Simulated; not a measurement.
## Single-point calculation, with input and output: GaH$_{3}$Te

GaH$_{3}$Te, computed with RKS wB97M-V/def2-TZVPP.

The geometry comes from this level: PBE0-D4/def2-TZVP.

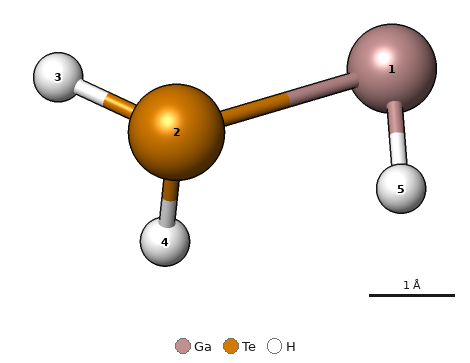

**Figure 1.** The input geometry (ball-and-stick view, seen on its broad side; atoms are numbered from 1 in the order of the input). Sticks mark near contacts.

### The input
```yaml
crystal:
  periodic: [false, false, false]
  atoms:
    - {symbol: Ga, position_ang: [0.574088, 1.949724, 0.612332]}
    - {symbol: Te, position_ang: [0.250096, -1.026884, 0.111798]}
    - {symbol: H, position_ang: [-0.728246, -1.835196, 1.197946]}
    - {symbol: H, position_ang: [-1.065964, -0.673221, -0.825360]}
    - {symbol: H, position_ang: [0.927589, 1.449848, -0.989632]}
basis:
  gaussian: {orbitals: def2-TZVPP}
hamiltonian: {xc: {name: wB97M-V}}
```

Launched with:
```bash
dft run in.yaml --threads 2 --pin off --events-out ev --progress --plain --max-ram 4352MiB
```

### The program's output
```
Functional definition: wB97M-V
  name "wB97M-V"
  cite "Mardirossian & Head-Gordon, J. Chem. Phys. 144, 214110 (2016) doi:10.1063/1.4952647"
  cite "Becke, J. Chem. Phys. 107, 8554 (1997) doi:10.1063/1.475007"
  cite "Vydrov & Van Voorhis, J. Chem. Phys. 133, 244103 (2010) doi:10.1063/1.3521275"
  # Of w^i u^j: cxij and so on, Table III.
  parameter omega = 0.3/bohr
  parameter cx = 0.15
  parameter cx01 = 1.007
  parameter cx10 = 0.259
  parameter css00 = 0.443
  parameter css04 = -1.437
  parameter css10 = -4.535
  parameter css20 = -3.390
  parameter css43 = 4.278
  parameter cos00 = 1.000
  parameter cos10 = 1.358
  parameter cos20 = 2.924
  parameter cos21 = -8.812
  parameter cos60 = -1.390
  parameter cos61 = 9.142
  parameter b = 6.0
  parameter c = 0.01
  gx(w, u) = 1 - cx + cx01*u + cx10*w
  gss(w, u) = css00 + css04*u^4 + css10*w + css20*w^2 + css43*w^4*u^3
  gos(w, u) = cos00 + cos10*w + (cos20 + cos21*u)*w^2 + (cos60 + cos61*u)*w^6
  exchange = spin_sum(e_x_unif_sr(omega)*gx(b97_w, b97_u_x)) + cx*exact_x_sr(omega) + exact_x_lr(omega)
  correlation = spin_sum(e_c_pw_mod_same_spin*gss(b97_w, b97_u_same))
      + integral(e_c_pw_mod_opposite_spin*gos(b97_w_opposite, b97_u_opposite)) + vv10(b, c)
991 factors; their error is unknown
225 factors; integrals over basis functions are off by at most 2.4e-5 eV
mean field evaluation 1: about -59714.3705 eV, gradient 1.6e1 eV
mean field evaluation 2: about -59714.8282 eV, gradient 1.4e1 eV
mean field evaluation 4: about -59715.0127 eV, gradient 6.2e-1 eV
mean field evaluation 8: about -59715.1638 eV, gradient 5.9e-2 eV
mean field evaluation 16: about -59715.1638 eV, gradient 4.5e-5 eV
mean field -59715.16377534 eV, -2194.4917923520 hartree, gradient 4.5e-5 eV, S^2 0.000000; 0 other end points of the search recorded, 0 dependent functions left out
reference -59715.16381997 eV, -2194.4917939921 hartree; 29, 29 occupied and 111, 111 virtual orbitals, 991 factors
Total energy: -59715.16381997 eV, -2194.4917939921 hartree
```

### Summary

- outcome: converged
- total energy: −59715.1638 eV
- SCF solution under orbital rotations: stable
- hardware: 2 threads of Arm Neoverse V2, 23 GiB of memory available, shared host
- wall time: 7 s (CPU time 14 s)
- peak memory: 0.39 GiB
